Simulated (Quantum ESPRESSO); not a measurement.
# Zone-centre vibrations of BaO₂

BaO₂ in the orthorhombic space group Cmmm, with a = 3.909 Å, b = 6.816 Å and c = 3.460 Å. Zone-centre modes computed with LDA in Quantum ESPRESSO, at the computed lattice constants. Each line is drawn with a width of 10 cm⁻¹, chosen for the plot; the lines are those of transverse modes, and the longitudinal ones of polar modes lie higher.

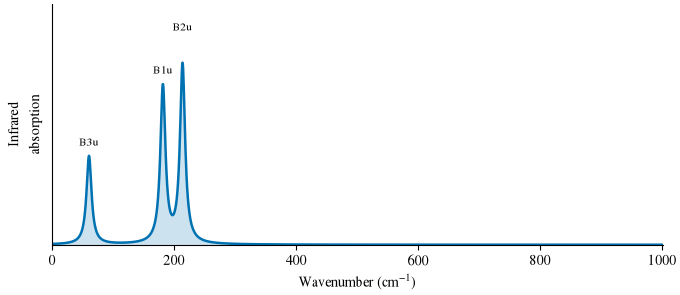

The primitive cell has three atoms, so there are 6 optical modes at the zone centre; they fall on six frequencies. In the infrared spectrum the B2u mode at 214.5 cm⁻¹ is the strongest.

| frequency (cm⁻¹) | modes | symmetry | infrared (strongest = 100) |
| --- | --- | --- | --- |
| 61.2 | 1 | B3u | 50 |
| 182.3 | 1 | B1u | 88 |
| 183.2 | 1 | B1g | 0 |
| 214.5 | 1 | B2u | 100 |
| 266.2 | 1 | B2g | 0 |
| 876.3 | 1 | Ag | 0 |

The run says nothing on whether this crystal structure is the stable one.

Measured cost of this study's runs, whether or not they are used above (LDA, BaO2, 3 atoms, k-mesh 8×8×6, cutoff 45 Ry), on shared hosts:

| program | run | hardware | wall time |
| --- | --- | --- | --- |
| Quantum ESPRESSO's pw.x | SCF | 4 MPI ranks of Arm Neoverse V1 | 11 s |
| Quantum ESPRESSO's ph.x | phonons by linear response | 4 MPI ranks of Arm Neoverse V1 | 3.6 min |
| Quantum ESPRESSO's dynmat.x | zone-centre modes, IR and Raman | 1 thread of Arm Neoverse V1 | 0.45 s |

Each time is that of one step. Some steps read the files of earlier runs, which need not all be listed here.

[This study's Quantum ESPRESSO runs used version 7.5.]
